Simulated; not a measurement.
## The energy per atom of Cd (hcp)

A reference phase for chemical potentials: Cd (hcp).

Calculated with an electronic-structure code; plane-wave PAW DFT, r2SCAN; relaxation of a reference phase for chemical potentials; PAW set soft_1.

### 1. The starting structure

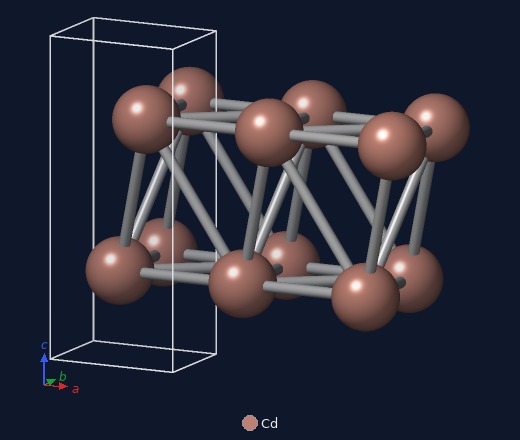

The starting structure, seen slightly off an axis (cadmium pink). 3×2×1 cells are drawn.

### 2. Reference phase

Cell and atoms are relaxed together, until forces and stress fall under their thresholds.

Input file r2scan/input.yaml:

```yaml
crystal:
  lattice:
    - [2.97887, 0.0, 0.0]
    - [-1.489435, 2.5797770946, 0.0]
    - [0.0, 0.0, 5.61765]
  atoms:
    - { symbol: Cd, position: [0.3333333333, 0.6666666667, 0.25] }
    - { symbol: Cd, position: [0.6666666667, 0.3333333333, 0.75] }
basis:
  ecutwfc: 500
  xc_grid: 2
hamiltonian:
  xc: r2scan
  pseudopotentials: { kind: paw, paw: { folder: soft_1 } }
kpoints:
  mp_grid: { grid: [15, 15, 7] }
scf:
  occupations: { method: fermi_dirac, width: 0.05 }
  max_iter: 150
output:
  forces: true
  stress: true
relax:
  f_tol: 0.01
  max_steps: 60
  cell: {}
checkpoint:
  write: "../r2scan.run"
  compress: false
  write_wavefunctions: false
  write_every: 100000
```

Launch:

```sh
$ dft run input.yaml --threads 2 --pin off --max-ram 7536MiB --backend cpu --events-out ev --progress --plain --runs-dir out
```

Numbers of over 12 decimals in the logs are rounded to 6 here.

What it wrote:

```text
[... repeated set-up lines and file paths are left out, and long positions are rounded to six places ...]
Engine: dft, aarch64-unknown-linux-gnu
Pseudopotentials: kind: paw
Pseudopotential: Cd, paw, valence charge 20, recommended cutoff 500 eV (meta_gga), soft_1/Cd.paw
Functional definition: r2SCAN
  parameter k0 = 0.174
  parameter k1 = 0.065
  parameter a1 = 4.9479
  exchange = r2scan_x(k0 = k0, k1 = k1, a1 = a1)
  correlation = r2scan_c
Crystal: 2 atoms, lattice volume = 43.171 Å³
Basis set: ecut = 500 eV, 1113 PW (Γ), exchange–correlation on 48×48×90 points (8 copies of the dense FFT grid, shifted against one another)
Bands: 24, of which v1, the nominal top of the filled ones, is band 20 counted from 1 (19 counted from 0)
Symmetry: 24 space group operations
Space group: P63/mmc (ITA 194), of the structure as read, at distance tolerance 3.5e-5 Å
k-points: 108 of 1575
Non-local potential: Cd, projectors of the file, l = 0: 3, l = 1: 2, l = 2: 2, l = 3: 1
PAW form: soft (Blöchl's): semilocal exchange-correlation on the pseudo side does not see the compensation charge
PAW frozen core: Cd, regenerated for the run's functional (the file was generated under x = pbe(κ = 0.804, μ = 0.219515), c = pbe(β = 0.066725))
PAW one-centre angular grid: Cd, 590 points (default); XC on 160 Gauss nodes
Initial density: superposition of atomic densities (chi_scale 0.1, normalization cell)
Initial wavefunctions: pseudopotential atomic-orbital guess
Functional: x = r2scan, c = r2scan; τ floored in thin density (d = 2e-4 eV/Å³)
iter 1 solved again at ethr=8.02e-4 eV; its pass at ethr=3.10e-3 eV (dr2=3.21e-1 eV) is discarded
SCF iter   1: F=—  HF=-16536.464166 eV  |F-HF|=—  |Δ(HF+E_count)|=         —  Δρ=2.62e-2  dr2=3.20e-1  dr2_τ=2.30e-2  ethr=8.02e-4  ⟨swp⟩=1.0  Hψ=13185  notcnv=0
preconditioner: auto → Kerker (q_TF=auto, 2.694 Å⁻¹)  [metal: Δε(μ)=0.044 eV  Ē_g=13.627 eV  σ=0.050 eV  W_gap=0.21  n_scr=22 (ndim 8)  ℏωp=27.7 eV  f_vac=0.000  D(μ)=0.47/eV (n_scr^D=2)]
SCF iter   2: F=—  HF=-16536.450430 eV  |F-HF|=—  |Δ(HF+E_count)|=   1.37e-2  Δρ=1.44e-2  dr2=9.47e-2  dr2_τ=1.94e-3  ethr=8.00e-4  ⟨swp⟩=2.6  Hψ=4219  notcnv=0
SCF iter   3: F=—  HF=-16536.492128 eV  |F-HF|=—  |Δ(HF+E_count)|=   4.17e-2  Δρ=5.24e-3  dr2=1.36e-2  dr2_τ=6.80e-4  ethr=2.37e-4  ⟨swp⟩=2.4  Hψ=4660  notcnv=0  defer=1
SCF iter   4: F=—  HF=-16536.499438 eV  |F-HF|=—  |Δ(HF+E_count)|=   7.31e-3  Δρ=1.64e-3  dr2=6.50e-4  dr2_τ=2.77e-5  ethr=3.39e-5  ⟨swp⟩=2.0  Hψ=4318  notcnv=0  defer=1
SCF iter   5: F=—  HF=-16536.500271 eV  |F-HF|=—  |Δ(HF+E_count)|=   8.33e-4  Δρ=2.73e-4  dr2=2.48e-5  dr2_τ=1.03e-6  ethr=1.63e-6  ⟨swp⟩=2.0  Hψ=3929  notcnv=0  defer=1
SCF iter   6: F=—  HF=-16536.500340 eV  |F-HF|=—  |Δ(HF+E_count)|=   6.92e-5  Δρ=7.00e-5  dr2=2.00e-6  dr2_τ=2.68e-8  ethr=6.20e-8  ⟨swp⟩=2.0  Hψ=4770  notcnv=0  defer=1
SCF iter   7: F=—  HF=-16536.500345 eV  |F-HF|=—  |Δ(HF+E_count)|=   5.38e-6  Δρ=2.54e-5  dr2=3.19e-7  dr2_τ=5.87e-9  ethr=5.00e-9  ⟨swp⟩=2.0  Hψ=3913  notcnv=0  defer=1
SCF iter   8: F=-16536.500346 eV  HF=-16536.500346 eV  |F-HF|=1.84e-8  |Δ(HF+E_count)|=   6.94e-7  Δρ=6.32e-6  dr2=1.87e-8  dr2_τ=2.58e-10  ethr=2.50e-10  ⟨swp⟩=4.8  Hψ=8805  notcnv=0
SCF 1 converged in 8 iterations: F = -16536.500346 eV  dr2 = 1.87e-8
  greatest PAW one-centre occupation: 1.002 electrons in one spin orbital (limit 2), on the Cd atom at site 1 (counted from 0), in its partial waves of l = 0
relax step   1: F+E_penalty+E_count = -16536.50034601 eV  Δ(F+E_penalty+E_count) = +0.000e0 eV  max|allowed force component| = 7.401e-17 eV/Å  Δτ_max = 0.0000 Å  P = +0.454 GPa  Ω = 43.171 Å³  (8 SCF iters, dr2 threshold 1.00e-7 eV, accepted)
[... the SCF cycles and remarks between the steps are left out from here to the last step ...]
relax step   2: F+E_penalty+E_count = -16536.50566699 eV  Δ(F+E_penalty+E_count) = -5.321e-3 eV  max|allowed force component| = 6.476e-17 eV/Å  Δτ_max = 0.0000 Å  P = -0.063 GPa  Ω = 43.780 Å³  energy of the carried Pulay correction = -5.634e-4 eV  (7 SCF iters, dr2 threshold 2.00e-7 eV, accepted)
relax step   3: F+E_penalty+E_count = -16536.48681891 eV  Δ(F+E_penalty+E_count) = +1.885e-2 eV  max|allowed force component| = 3.654e-16 eV/Å  Δτ_max = 0.0000 Å  P = +1.991 GPa  Ω = 43.632 Å³  energy of the carried Pulay correction = -3.876e-4 eV  (9 SCF iters, dr2 threshold 2.00e-7 eV, rejected (line search))
relax step   4: F+E_penalty+E_count = -16536.50745451 eV  Δ(F+E_penalty+E_count) = -1.788e-3 eV  max|allowed force component| = 7.401e-17 eV/Å  Δτ_max = 0.0000 Å  P = -0.110 GPa  Ω = 44.225 Å³  energy of the carried Pulay correction = -9.635e-4 eV  (11 SCF iters, accepted)
relax step   5: F+E_penalty+E_count = -16536.50774724 eV  Δ(F+E_penalty+E_count) = -2.927e-4 eV  max|allowed force component| = 6.014e-17 eV/Å  Δτ_max = 0.0000 Å  P = -0.021 GPa  Ω = 44.069 Å³  energy of the carried Pulay correction = -8.217e-4 eV  (6 SCF iters, dr2 threshold 1.77e-7 eV, accepted)
Initial wavefunctions: pseudopotential atomic-orbital guess (no wavefunctions were taken with the density)
iter 1 solved again at ethr=5.96e-9 eV; its pass at ethr=3.10e-3 eV (dr2=2.38e-6 eV) is discarded
SCF iter   1: F=—  HF=-16536.508308 eV  |F-HF|=—  |Δ(HF+E_count)|=         —  Δρ=2.67e-4  dr2=9.92e-7  dr2_τ=8.35e-6  ethr=5.96e-9  ⟨swp⟩=3.4  Hψ=17004  notcnv=0
SCF iter   2: F=—  HF=-16536.508508 eV  |F-HF|=—  |Δ(HF+E_count)|=   2.00e-4  Δρ=1.36e-4  dr2=2.75e-7  dr2_τ=3.90e-6  ethr=2.48e-9  ⟨swp⟩=2.0  Hψ=3905  notcnv=0
SCF iter   3: F=—  HF=-16536.508614 eV  |F-HF|=—  |Δ(HF+E_count)|=   1.06e-4  Δρ=5.36e-6  dr2=7.74e-9  dr2_τ=1.14e-9  ethr=6.87e-10  ⟨swp⟩=2.0  Hψ=4207  notcnv=0
SCF iter   4: F=—  HF=-16536.508614 eV  |F-HF|=—  |Δ(HF+E_count)|=   2.27e-8  Δρ=1.87e-6  dr2=1.55e-9  dr2_τ=1.97e-10  ethr=1.94e-11  ⟨swp⟩=2.0  Hψ=3905  notcnv=0
SCF iter   5: F=—  HF=-16536.508614 eV  |F-HF|=—  |Δ(HF+E_count)|=   3.63e-9  Δρ=6.94e-7  dr2=1.67e-10  dr2_τ=1.67e-11  ethr=3.89e-12  ⟨swp⟩=2.0  Hψ=3905  notcnv=0
SCF iter   6: F=—  HF=-16536.508614 eV  |F-HF|=—  |Δ(HF+E_count)|=  2.84e-10  Δρ=2.73e-7  dr2=4.47e-11  dr2_τ=4.70e-12  ethr=1.00e-12  ⟨swp⟩=5.8  Hψ=10949  notcnv=0
SCF iter   7: F=-16536.508614 eV  HF=-16536.508614 eV  |F-HF|=3.64e-12  |Δ(HF+E_count)|=  1.46e-11  Δρ=9.65e-8  dr2=3.65e-12  dr2_τ=8.54e-13  ethr=1.00e-12  ⟨swp⟩=5.0  Hψ=10822  notcnv=0
SCF 6 converged in 7 iterations: F = -16536.508614 eV  dr2 = 3.65e-12
relax step   6: F+E_penalty+E_count = -16536.50861378 eV  Δ(F+E_penalty+E_count) = -8.665e-4 eV  max|allowed force component| = 1.018e-16 eV/Å  Δτ_max = 0.0000 Å  P = -0.019 GPa  Ω = 44.069 Å³  stress off target by 3.19e-2 GPa  SCF on the basis re-selected at this cell (its energy is not comparable with the rows above)  (7 SCF iters)
basis re-selected at this cell: Δ(F+E_penalty+E_count) = -8.665e-4 eV, ΔP = +0.001 GPa vs the last step (what re-selecting the basis moved, of the pressure what is left beyond the Pulay correction that the steps carried, after the strain that the cell walked [...]
SCF converged after 7 iterations
Free energy (F): -16536.508614 eV
Harris-Foulkes:  -16536.508614 eV  (|F-HF|=3.64e-12)
Internal energy: -16536.505777 eV  (E = F + TS)
E sigma→0 (E₀):  -16536.507195 eV
Entropy (-TS):   -0.002837 eV (-1.418 meV/atom)
Fermi energy:    14.309297 eV
--- Per-component energies (eV) ---
  E_band       = -851.762397
  E_kinetic    = 881.657177
  E_local      = -6020.765810  (includes V_loc(G=0)·N_el)
  E_nonlocal   = 238.757204
  E_hartree    = 2803.301773
  E_xc         = -298.107705
  E_vxc        = -435.393946  (∫ρ·V_xc dr)
  E_paw        = -8239.660701  (= ΣΔE_a)
  E_vpaw       = -1152.838109  (= ΣTr[D̂ρ^β])
  E_aug_tail   = 0.000033  (compensation charges beyond the density's cutoff)
  E_vtau       = 30.217438  (kinetic-family band-sum trace: ∫τ·v_τ [+ j·A + Jᵃ·Aᵃ] dr)
  E_ewald      = -5900.558219
  E_core_change = -1.129529  (= ΣΔE_core)
  E_smearing   = -0.002837  (= −TS)
  E_closure    = 0.000000  (closes the sum)
  Σ components = -16536.508614   (vs F -16536.508614, Δ=0.00e0)
--- Forces (eV/Å), atoms counted from 1 ---
  atom   1  Cd     0.00000000    -0.00000000     0.00000000
  atom   2  Cd    -0.00000000     0.00000000    -0.00000000
  max |Σ_I F_I| component: 1.85e-17 eV/Å
--- Stress (GPa, compression-positive) ---
       -0.031876      -0.000000       0.000000
       -0.000000      -0.031876      -0.000000
        0.000000      -0.000000       0.006192
  P = ⅓ Tr σ = -0.0192 GPa (-0.192 kbar)
--- Relaxed structure (5 steps of the walk, 4 accepted, 1 SCFs on fresh bases) ---
  F+E_penalty+E_count = -16536.50861378 eV   max|allowed force component| = 1.018e-16 eV/Å   (the final SCF, on the basis selected at the relaxed cell)
  cell:  # Å, volume = 44.0688 Å³
    - [2.961674, 0, 0]
    - [-1.480837, 2.564885, 1.2850830007508327e-18]
    - [0, 2.7983605770898374e-18, 5.801311]
  atoms:
    - { symbol: Cd, position: [0.333333, 0.666667, 0.25] }
    - { symbol: Cd, position: [0.666667, 0.333333, 0.75] }
```

Wall time 37 s (2 threads of Arm Neoverse V2, shared host); peak memory 0.4 GiB; 70 s of CPU time.

The steps of the relaxation:

| step | energy less that of the first step (eV) | largest force component (eV/Å) | pressure (GPa) | volume (Å³) |
| --- | --- | --- | --- | --- |
| 1 | 0.0000 | 0.0000 | 0.45 | 43.17 |
| 2 | -0.0053 | 0.0000 | -0.06 | 43.78 |
| 3 | 0.0135 | 0.0000 | 1.99 | 43.63 |
| 4 | -0.0071 | 0.0000 | -0.11 | 44.22 |
| 5 | -0.0074 | 0.0000 | -0.02 | 44.07 |
| 6* | -0.0083 | 0.0000 | -0.02 | 44.07 |

Relaxation steps marked * repeat the geometry before them on a plane-wave basis chosen anew for their cell, so energy and pressure can jump there. Relaxation step 3 was tried and not accepted.

The run keeps the 24 symmetry operations that it works with, so distortions that break them were not tested.

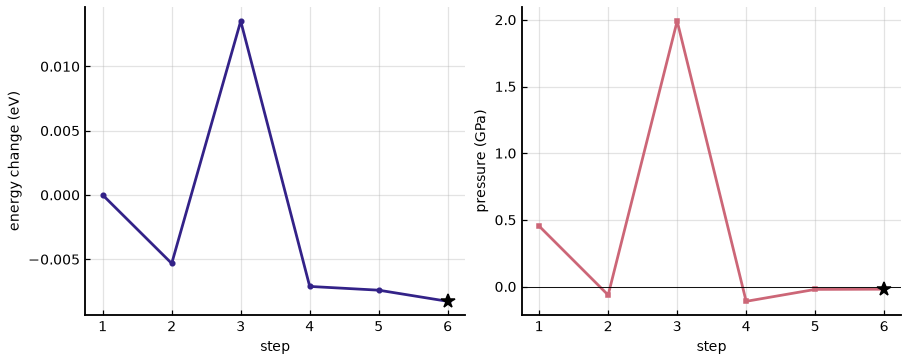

Energy and pressure along the relaxation. Stars mark steps on a basis chosen anew.

| conventional cell, symmetrised | before | after | change |
| --- | --- | --- | --- |
| a (Å) | 2.979 | 2.962 | -0.6 % |
| b (Å) | 2.979 | 2.962 | -0.6 % |
| c (Å) | 5.618 | 5.801 | +3.3 % |
| volume (Å³/atom) | 21.59 | 22.03 | +2.1 % |

Final coordinates:

```
Cd
1.0
     2.96167    0.00000    0.00000
    -1.48084    2.56489    0.00000
     0.00000    0.00000    5.80131
Cd
2
Cartesian
  0.0000 1.7099 1.4503
  1.4808 0.8550 4.3510
```

Numbers from this step:

```yaml
energy_per_atom_on_the_program_s_zero: -8268.2536 eV
```

The relaxation ends with a pressure of -0.02 GPa.

### 3. Results

```
volume per atom, start and end   : 21.59 and 22.03 Å³
cell vectors at the end, lengths : 2.962, 2.962, 5.801 Å
```

What this shows: The cell grew by 2.1 % in volume. The energy per atom is on the program's own zero and has a meaning only in differences between runs alike.

[Logs are printed without paths, hosts, clocks, repeated set-up lines and the standing remarks that a program may print on its own settings, such as how far it seeks lower states.]

[Elemental Th, Pa, Ac and Ra were run at their measured lattice, without relaxation.]

[Hosts, paths, dates, database ids (printed as entryN), source tags and the programs' standing remarks are cut or masked in the printed files.]
